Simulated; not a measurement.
Geometry relaxation of Si7F (part 1 of 4)

System: Si7F (slab, 8 atoms in the cell).
Method: DFT PBEsol, scalar-relativistic, plane waves, PAW, spin-polarised.

The structure derives from an entry of the Crystallography Open Database. The input holds or restrains some coordinates. Forces given for the steps count only the free coordinates. It belongs to a series of runs on one base structure; here: SiF put at a top Si site. Figures and captions count atoms from 1; the log counts them from 0 in places.

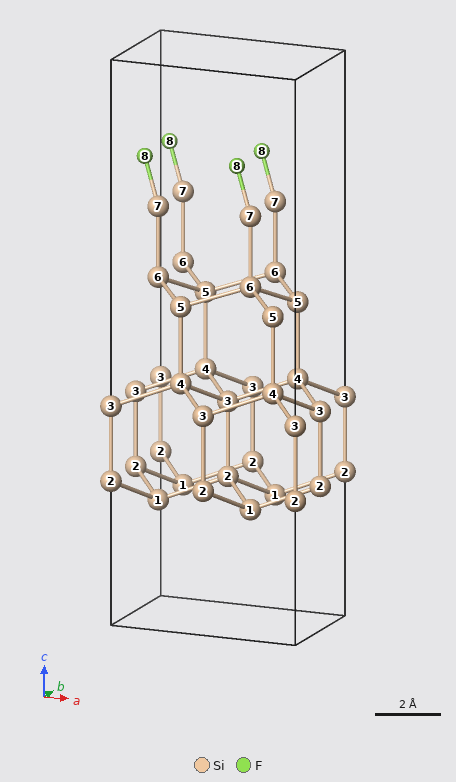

The input geometry (ball-and-stick view of the 2 × 2 repeat of the cell, with the vacuum cut short, seen slightly off an axis; atoms are numbered from 1 in the order of the input). An atom can appear more than once, as a periodic image. Near neighbours in the periodic cell (some may lie outside the picture): Si has 3 Si at 2.35 Å; Si has 4 Si at 2.22 to 2.41 Å; Si has 1 F at 1.63 Å and 1 Si at 2.22 Å; F has 1 Si at 1.63 Å.

### Summary

- outcome: converged under the restraints of the input
- electrons treated: 35
- free energy: −5149.0964 eV
- work function, top face: 5.79 eV
- work function, bottom face: 4.70 eV
- Fermi energy: −0.387 eV
- gap on the k-point mesh: none (metallic)
- net moment of the cell: 0.74 μB
- integrated absolute moment: 0.83 μB
- final volume: 352.87 Å³
- work function (upper face): 5.79 eV
- largest force (length of the vector) at the end, held atoms and coordinates included: 0.597 eV/Å
- hardware: 2 threads of Intel Xeon (Granite Rapids), 32 GiB of memory available, shared host
- wall time: 15 min (CPU time 29 min)
- peak memory: 1.2 GiB

### Remarks

The program warns: the exchange-correlation potential is rough where the density is thin.

### The input
```yaml
crystal:
  lattice:
    - [3.8417168286, 0.0, 0.0]
    - [-1.9208584143, 3.3270243677, 0.0]
    - [0.0, 0.0, 27.6076844747]
  atoms:
    - { symbol: Si, position: [0.3333333333, 0.6666666667, 0.3078852922] }
    - { symbol: Si, position: [0.0, 0.0, 0.336289962] }
    - { symbol: Si, position: [0.0, 0.0, 0.4215039717] }
    - { symbol: Si, position: [0.6666666667, 0.3333333333, 0.449198829] }
    - { symbol: Si, position: [0.6666666667, 0.3333333333, 0.5365664917] }
    - { symbol: Si, position: [0.3333333333, 0.6666666667, 0.5609824022] }
    - { symbol: Si, position: [0.3333333333, 0.6666666667, 0.6413947961], spin: 1.0 }
    - { symbol: F, position: [0.1930671072, 0.6432572032, 0.6975385847] }
basis:
  ecutwfc: 420
kpoints:
  mp_grid: { grid: [9, 9, 1] }
hamiltonian:
  xc: pbesol
scf:
  occupations: { method: gaussian, width: 0.05 }
output:
  forces: true
  eigenvalues: true
  populations: true
  write_density: true
  write_potential: true
  elf: true
  volumetric_format: npy
magnetization:
  spin_polarized: true
relax:
  adjacent_minimum: "off"
  f_tol: 0.03
  max_steps: 70
  constraints: [{ sites: [0, 1, 2] }]
efield:
  axis: 3
  dipole_correction: true
  ramp_width: 0.04
```

Launched with:
```bash
dft run input.yaml --threads 2 --pin off --max-ram 5120MiB --backend cpu --events-out ev --progress --plain --runs-dir out
```

### What the program printed
```
Engine: dft, x86_64-unknown-linux-gnu
Pseudopotentials: kind: paw
Pseudopotential: Si, paw, valence charge 4, recommended cutoff 420 eV (normal), Si.paw
Pseudopotential: F, paw, valence charge 7, recommended cutoff 420 eV (normal), F.paw
Functional definition: PBEsol
  exchange = pbesol_x
  correlation = pbesol_c
Crystal: 8 atoms, lattice volume = 352.867 Å³
Basis set: ecut = 420 eV, 6909 PW (Γ), exchange–correlation on 54×54×384 points (8 copies of the dense FFT grid, shifted against one another)
Bands: 26, of which v1, the nominal top of the filled ones, is band 18 counted from 1 (17 counted from 0)
Symmetry: 1 space group operations
k-points: 41 of 81 (time reversal used)
Non-local potential: Si, projectors of the file, l = 0: 2, l = 1: 2, l = 2: 2
Non-local potential: F, projectors of the file, l = 0: 2, l = 1: 2, l = 2: 1
PAW form: soft (Blöchl's): semilocal exchange-correlation on the pseudo side does not see the compensation charge
PAW frozen core: Si, regenerated for the run's functional, and the local potential with it (the file was generated under x = pbe(κ = 0.804, μ = 0.2195149727645171), c = pbe(β = 0.06672455060314922))
PAW frozen core: F, regenerated for the run's functional, and the local potential with it (the file was generated under x = pbe(κ = 0.804, μ = 0.2195149727645171), c = pbe(β = 0.06672455060314922))
PAW one-centre angular grid: Si, 110 points (default); XC on 64 Gauss nodes
PAW one-centre angular grid: F, 110 points (default); XC on 64 Gauss nodes
Initial density: superposition of atomic densities (neutral atoms: chi_scale 0, normalization atom)
Starting moments: Σ|m| = 1 μB on 1 of 8 sites
Initial wavefunctions: pseudopotential atomic-orbital guess
Functional: x = pbesol(κ = 0.804, μ = 0.12345679012345678), c = pbesol(β = 0.046)
SCF iter   1: F=—  HF=-5149.019835 eV  |F-HF|=—  |Δ(HF+E_count)|=         —  Δρ=1.89e-2 (↑1.89e-2 ↓1.76e-2)  dr2=1.56e1  dr2_m=4.00e-2  M=0.518 μB ∫|m|=0.560 μB  β_m=0.30  ethr=3.10e-3  p=-0.000 e·Å  D=-9.87e-8 V/Å  ΔV_dip=0.00 eV  dr2_dipole=4.69e0  V_vac-E_F(+/−)=6.15/6.15 eV  ⟨swp⟩=11.2  Hψ=15193  notcnv=0  defer=3
efield: sawtooth ramp at fractional position 0.9827 (placed from the atoms, in the widest stretch of the axis that holds none; the zero of the levels goes with the place), width 0.0400; the density the first Hamiltonian is built on has a dipole p = -0.000 e·Å; the dipole correction subtracts the counter field D = -9.87e-8 V/Å, which shifts the + side's vacuum level by +0.00 eV against the − side's; the planar-averaged density in the ramp window peaks in size at 3.2e-7 e/Å³
preconditioner: auto → LDOS  [metal: Δε(μ)=0.009 eV  Ē_g=8.178 eV  σ=0.050 eV  W_gap=0.10  n_scr=16 (ndim 8)  ℏωp=11.4 eV  f_vac=0.490  D(μ)=4.17/eV (n_scr^D=12)]
spin=Collinear: LDOS preconditioning applied to the charge; magnetization (m = ρ↑ − ρ↓) channel mixes plain (no charge-response kernel on spin).
SCF iter   2: F=—  HF=-5148.248497 eV  |F-HF|=—  |Δ(HF+E_count)|=   7.71e-1  Δρ=1.28e-2 (↑1.28e-2 ↓1.16e-2)  dr2=6.41e0  dr2_m=2.84e-2  M=0.368 μB ∫|m|=0.421 μB  β_m=0.30  ethr=3.10e-3  p=0.007 e·Å  D=3.47e-3 V/Å  ΔV_dip=-0.10 eV  dr2_dipole=1.44e0  V_vac-E_F(+/−)=5.90/6.00 eV  ⟨swp⟩=2.0  Hψ=4044  notcnv=0  defer=22  κ⁻¹=1.0e0(r=1)
SCF iter   3: F=—  HF=-5147.633980 eV  |F-HF|=—  |Δ(HF+E_count)|=   6.15e-1  Δρ=4.76e-3 (↑4.76e-3 ↓3.82e-3)  dr2=6.37e-1  dr2_m=2.33e-2  M=0.191 μB ∫|m|=0.255 μB  β_m=0.30  ethr=3.10e-3  p=-0.007 e·Å  D=-3.40e-3 V/Å  ΔV_dip=0.09 eV  dr2_dipole=4.62e-3  V_vac-E_F(+/−)=5.75/5.65 eV  ⟨swp⟩=2.2  Hψ=3925  notcnv=0  defer=22  κ⁻¹=5.2e-3(r=2)
SCF iter   4: F=—  HF=-5147.581610 eV  |F-HF|=—  |Δ(HF+E_count)|=   5.24e-2  Δρ=2.90e-3 (↑2.90e-3 ↓2.58e-3)  dr2=1.40e-1  dr2_m=1.39e-2  M=0.149 μB ∫|m|=0.201 μB  β_m=0.30  ethr=1.82e-3  p=-0.049 e·Å  D=-2.49e-2 V/Å  ΔV_dip=0.69 eV  dr2_dipole=4.24e-3  V_vac-E_F(+/−)=6.01/5.33 eV  ⟨swp⟩=2.0  Hψ=3050  notcnv=0  defer=174  κ⁻¹=7.9e-4(r=3)
SCF iter   5: F=—  HF=-5147.588326 eV  |F-HF|=—  |Δ(HF+E_count)|=   6.72e-3  Δρ=2.00e-3 (↑1.94e-3 ↓2.00e-3)  dr2=3.22e-2  dr2_m=8.37e-3  M=0.130 μB ∫|m|=0.168 μB  β_m=0.30  ethr=4.00e-4  p=-0.078 e·Å  D=-4.02e-2 V/Å  ΔV_dip=1.11 eV  dr2_dipole=9.92e-4  V_vac-E_F(+/−)=6.22/5.11 eV  ⟨swp⟩=3.1  Hψ=3416  notcnv=0  defer=195  κ⁻¹=2.0e-4(r=4)
SCF iter   6: F=—  HF=-5147.593094 eV  |F-HF|=—  |Δ(HF+E_count)|=   4.77e-3  Δρ=1.38e-3 (↑1.26e-3 ↓1.38e-3)  dr2=1.03e-2  dr2_m=5.16e-3  M=0.117 μB ∫|m|=0.144 μB  β_m=0.30  ethr=9.21e-5  p=-0.081 e·Å  D=-4.14e-2 V/Å  ΔV_dip=1.14 eV  dr2_dipole=3.35e-3  V_vac-E_F(+/−)=6.16/5.02 eV  ⟨swp⟩=1.4  Hψ=2102  notcnv=0  defer=195  κ⁻¹=6.6e-5(r=5)
SCF iter   7: F=—  HF=-5147.598279 eV  |F-HF|=—  |Δ(HF+E_count)|=   5.18e-3  Δρ=1.15e-3 (↑9.49e-4 ↓1.15e-3)  dr2=9.94e-3  dr2_m=3.23e-3  M=0.109 μB ∫|m|=0.128 μB  β_m=0.51  ethr=2.94e-5  p=-0.085 e·Å  D=-4.35e-2 V/Å  ΔV_dip=1.20 eV  dr2_dipole=5.71e-3  V_vac-E_F(+/−)=6.14/4.94 eV  ⟨swp⟩=1.5  Hψ=2182  notcnv=0  defer=195
Mixer restart at iter 7: flushing history
spin-set hold released at iteration 7 (site moments contracting): the magnetisation degrees of freedom join the quasi-Newton model from the next iteration; the mixer history was flushed
SCF iter   8: F=—  HF=-5147.604058 eV  |F-HF|=—  |Δ(HF+E_count)|=   5.78e-3  Δρ=8.14e-4 (↑5.91e-4 ↓8.14e-4)  dr2=1.05e-2  dr2_m=1.41e-3  M=0.104 μB ∫|m|=0.116 μB  β_m=0.62  ethr=2.84e-5  p=-0.086 e·Å  D=-4.39e-2 V/Å  ΔV_dip=1.21 eV  dr2_dipole=6.34e-3  V_vac-E_F(+/−)=6.14/4.93 eV  ⟨swp⟩=1.1  Hψ=2163  notcnv=0  defer=193
density mixer auto → msr1: a metal under ldos (density of states about μ 0.79 of a free-electron gas's, 16 screened modes)
SCF iter   9: F=—  HF=-5147.607600 eV  |F-HF|=—  |Δ(HF+E_count)|=   3.54e-3  Δρ=4.94e-4 (↑2.97e-4 ↓4.94e-4)  dr2=5.52e-3  dr2_m=4.72e-4  M=0.120 μB ∫|m|=0.126 μB  β_m=0.81  ethr=2.84e-5  p=-0.087 e·Å  D=-4.48e-2 V/Å  ΔV_dip=1.24 eV  dr2_dipole=3.40e-3  V_vac-E_F(+/−)=6.14/4.90 eV  ⟨swp⟩=1.2  Hψ=2067  notcnv=0  defer=193
SCF iter  10: F=—  HF=-5147.610574 eV  |F-HF|=—  |Δ(HF+E_count)|=   2.97e-3  Δρ=5.56e-4 (↑4.23e-4 ↓5.56e-4)  dr2=1.72e-3  dr2_m=7.57e-4  M=0.217 μB ∫|m|=0.225 μB  β_m=0.76  ethr=1.58e-5  p=-0.090 e·Å  D=-4.60e-2 V/Å  ΔV_dip=1.27 eV  dr2_dipole=9.82e-4  V_vac-E_F(+/−)=6.15/4.87 eV  ⟨swp⟩=1.8  Hψ=2515  notcnv=0  defer=189
SCF iter  11: F=-5147.620786 eV  HF=-5147.619087 eV  |F-HF|=1.70e-3  |Δ(HF+E_count)|=   8.51e-3  Δρ=7.59e-4 (↑6.44e-4 ↓7.59e-4)  dr2=1.79e-3  dr2_m=1.54e-3  M=0.391 μB ∫|m|=0.421 μB  β_m=0.44  ethr=4.90e-6  p=-0.091 e·Å  D=-4.64e-2 V/Å  ΔV_dip=1.28 eV  dr2_dipole=7.04e-4  V_vac-E_F(+/−)=6.10/4.82 eV  ⟨swp⟩=2.6  Hψ=3324  notcnv=0  defer=189
SCF iter  12: F=-5147.633690 eV  HF=-5147.634437 eV  |F-HF|=7.48e-4  |Δ(HF+E_count)|=   1.54e-2  Δρ=1.13e-3 (↑9.64e-4 ↓1.13e-3)  dr2=7.61e-3  dr2_m=3.30e-3  M=0.640 μB ∫|m|=0.678 μB  β_m=0.56  ethr=4.90e-6  p=-0.091 e·Å  D=-4.65e-2 V/Å  ΔV_dip=1.28 eV  dr2_dipole=2.80e-3  V_vac-E_F(+/−)=6.07/4.78 eV  ⟨swp⟩=2.9  Hψ=3510  notcnv=0  defer=188
SCF iter  13: F=-5147.580619 eV  HF=-5147.655986 eV  |F-HF|=7.54e-2  |Δ(HF+E_count)|=   2.15e-2  Δρ=5.01e-4 (↑5.01e-4 ↓4.46e-4)  dr2=5.09e-2  dr2_m=1.25e-4  M=0.797 μB ∫|m|=0.872 μB  β_m=0.98  ethr=4.90e-6  p=-0.091 e·Å  D=-4.65e-2 V/Å  ΔV_dip=1.28 eV  dr2_dipole=2.68e-2  V_vac-E_F(+/−)=6.01/4.73 eV  ⟨swp⟩=3.1  Hψ=5327  notcnv=0  defer=189  recentre
SCF iter  14: F=-5147.636935 eV  HF=-5147.633218 eV  |F-HF|=3.72e-3  |Δ(HF+E_count)|=   2.28e-2  Δρ=1.15e-3 (↑1.13e-3 ↓1.15e-3)  dr2=5.48e-3  dr2_m=3.70e-3  M=0.618 μB ∫|m|=0.673 μB  β_m=0.96  ethr=4.90e-6  p=-0.093 e·Å  D=-4.76e-2 V/Å  ΔV_dip=1.31 eV  dr2_dipole=1.27e-3  V_vac-E_F(+/−)=6.09/4.78 eV  ⟨swp⟩=3.0  Hψ=5224  notcnv=0  defer=189
SCF iter  15: F=-5147.628271 eV  HF=-5147.622813 eV  |F-HF|=5.46e-3  |Δ(HF+E_count)|=   1.04e-2  Δρ=9.26e-4 (↑9.26e-4 ↓9.06e-4)  dr2=1.34e-3  dr2_m=2.54e-3  M=0.460 μB ∫|m|=0.517 μB  β_m=0.96  ethr=4.90e-6  p=-0.093 e·Å  D=-4.76e-2 V/Å  ΔV_dip=1.31 eV  dr2_dipole=5.29e-9  V_vac-E_F(+/−)=6.10/4.79 eV  ⟨swp⟩=2.1  Hψ=3376  notcnv=0  defer=188  recentre
SCF iter  16: F=-5147.642332 eV  HF=-5147.635343 eV  |F-HF|=6.99e-3  |Δ(HF+E_count)|=   1.25e-2  Δρ=1.06e-3 (↑1.02e-3 ↓1.06e-3)  dr2=1.96e-3  dr2_m=3.24e-3  M=0.641 μB ∫|m|=0.691 μB  β_m=0.79  ethr=3.83e-6  p=-0.094 e·Å  D=-4.80e-2 V/Å  ΔV_dip=1.32 eV  dr2_dipole=5.14e-5  V_vac-E_F(+/−)=6.10/4.77 eV  ⟨swp⟩=2.4  Hψ=3318  notcnv=0  defer=188
SCF iter  17: F=-5147.648809 eV  HF=-5147.644362 eV  |F-HF|=4.45e-3  |Δ(HF+E_count)|=   9.02e-3  Δρ=8.18e-4 (↑7.72e-4 ↓8.18e-4)  dr2=1.04e-3  dr2_m=1.95e-3  M=0.699 μB ∫|m|=0.763 μB  β_m=0.14  ethr=3.83e-6  p=-0.094 e·Å  D=-4.81e-2 V/Å  ΔV_dip=1.33 eV  dr2_dipole=1.62e-5  V_vac-E_F(+/−)=6.07/4.74 eV  ⟨swp⟩=2.2  Hψ=3324  notcnv=0  defer=188
SCF iter  18: F=-5147.651542 eV  HF=-5147.650524 eV  |F-HF|=1.02e-3  |Δ(HF+E_count)|=   6.16e-3  Δρ=5.52e-4 (↑4.88e-4 ↓5.52e-4)  dr2=1.28e-3  dr2_m=7.86e-4  M=0.737 μB ∫|m|=0.822 μB  β_m=1.00  ethr=2.98e-6  p=-0.095 e·Å  D=-4.86e-2 V/Å  ΔV_dip=1.34 eV  dr2_dipole=1.25e-4  V_vac-E_F(+/−)=6.05/4.71 eV  ⟨swp⟩=2.5  Hψ=3428  notcnv=0  defer=188
SCF iter  19: F=-5147.631572 eV  HF=-5147.651085 eV  |F-HF|=1.95e-2  |Δ(HF+E_count)|=   5.62e-4  Δρ=6.43e-4 (↑6.43e-4 ↓3.69e-4)  dr2=1.35e-2  dr2_m=7.57e-4  M=0.827 μB ∫|m|=0.913 μB  β_m=1.00  ethr=2.98e-6  p=-0.092 e·Å  D=-4.70e-2 V/Å  ΔV_dip=1.30 eV  dr2_dipole=8.15e-3  V_vac-E_F(+/−)=6.03/4.73 eV  ⟨swp⟩=3.4  Hψ=5208  notcnv=0  defer=188  recentre
SCF iter  20: F=-5147.651902 eV  HF=-5147.653741 eV  |F-HF|=1.84e-3  |Δ(HF+E_count)|=   2.66e-3  Δρ=3.72e-4 (↑3.72e-4 ↓3.30e-4)  dr2=1.65e-3  dr2_m=5.49e-5  M=0.792 μB ∫|m|=0.879 μB  β_m=0.80  ethr=2.98e-6  p=-0.094 e·Å  D=-4.84e-2 V/Å  ΔV_dip=1.33 eV  dr2_dipole=5.13e-4  V_vac-E_F(+/−)=6.06/4.72 eV  ⟨swp⟩=2.1  Hψ=3708  notcnv=0  defer=187
SCF iter  21: F=-5147.653092 eV  HF=-5147.653347 eV  |F-HF|=2.55e-4  |Δ(HF+E_count)|=   3.95e-4  Δρ=2.02e-4 (↑2.02e-4 ↓1.38e-4)  dr2=3.25e-4  dr2_m=9.01e-5  M=0.795 μB ∫|m|=0.882 μB  β_m=0.90  ethr=2.98e-6  p=-0.094 e·Å  D=-4.83e-2 V/Å  ΔV_dip=1.33 eV  dr2_dipole=1.82e-4  V_vac-E_F(+/−)=6.05/4.71 eV  ⟨swp⟩=2.1  Hψ=3218  notcnv=0  defer=187
SCF iter  22: F=-5147.653710 eV  HF=-5147.653718 eV  |F-HF|=7.81e-6  |Δ(HF+E_count)|=   3.71e-4  Δρ=5.05e-5 (↑5.05e-5 ↓4.69e-5)  dr2=1.88e-5  dr2_m=6.94e-6  M=0.782 μB ∫|m|=0.859 μB  β_m=0.89  ethr=9.30e-7  p=-0.094 e·Å  D=-4.83e-2 V/Å  ΔV_dip=1.33 eV  dr2_dipole=9.11e-6  V_vac-E_F(+/−)=6.05/4.72 eV  ⟨swp⟩=2.2  Hψ=3372  notcnv=0  defer=186
SCF iter  23: F=-5147.653742 eV  HF=-5147.653742 eV  |F-HF|=3.22e-7  |Δ(HF+E_count)|=   2.46e-5  Δρ=2.31e-5 (↑2.31e-5 ↓2.05e-5)  dr2=2.82e-6  dr2_m=1.44e-6  M=0.785 μB ∫|m|=0.859 μB  β_m=0.90  ethr=5.38e-8  p=-0.094 e·Å  D=-4.83e-2 V/Å  ΔV_dip=1.33 eV  dr2_dipole=1.15e-6  V_vac-E_F(+/−)=6.05/4.72 eV  ⟨swp⟩=23.6  Hψ=23414  notcnv=0
SCF iter  24: F=-5147.653748 eV  HF=-5147.653748 eV  |F-HF|=2.49e-7  |Δ(HF+E_count)|=   6.32e-6  Δρ=6.07e-6 (↑5.70e-6 ↓6.07e-6)  dr2=4.30e-7  dr2_m=9.55e-8  M=0.787 μB ∫|m|=0.861 μB  β_m=0.88  ethr=8.05e-9  p=-0.094 e·Å  D=-4.83e-2 V/Å  ΔV_dip=1.33 eV  dr2_dipole=1.44e-7  V_vac-E_F(+/−)=6.05/4.72 eV  ⟨swp⟩=14.5  Hψ=19621  notcnv=0
SCF iter  25: F=-5147.653749 eV  HF=-5147.653749 eV  |F-HF|=1.20e-8  |Δ(HF+E_count)|=   3.64e-7  Δρ=2.94e-6 (↑2.94e-6 ↓2.62e-6)  dr2=4.31e-8  dr2_m=2.29e-8  M=0.787 μB ∫|m|=0.860 μB  ethr=1.23e-9  p=-0.094 e·Å  D=-4.83e-2 V/Å  ΔV_dip=1.33 eV  dr2_dipole=1.85e-8  V_vac-E_F(+/−)=6.05/4.72 eV  ⟨swp⟩=11.6  Hψ=16185  notcnv=0
at 4 of the mixer's solves, the last at iteration 18, it left a direction of its history that read negative out of its fit and stepped the other way along it
SCF 1 converged in 25 iterations: F = -5147.653749 eV  dr2 = 4.31e-8
  greatest PAW one-centre occupation: 0.934 electrons in one spin orbital (limit 2), on the F atom at site 7 (counted from 0), in its partial waves of l = 0
relax step   1: F+E_penalty+E_count = -5147.65374885 eV  Δ(F+E_penalty+E_count) = +0.000e0 eV  max|allowed force component| = 2.198e0 eV/Å  Δτ_max = 0.0000 Å  (25 SCF iters, dr2 threshold 2.25e-5 eV, accepted)
Initial density: handed on by an earlier stage of this run
Starting moments: Σ|m| = 1 μB on 1 of 8 sites; this step starts from the density that it was given
Initial wavefunctions: those handed on with the density
iter 1 solved again at ethr=1.92e-4 eV; its pass at ethr=3.10e-3 eV (dr2=6.74e-2 eV) is discarded
```
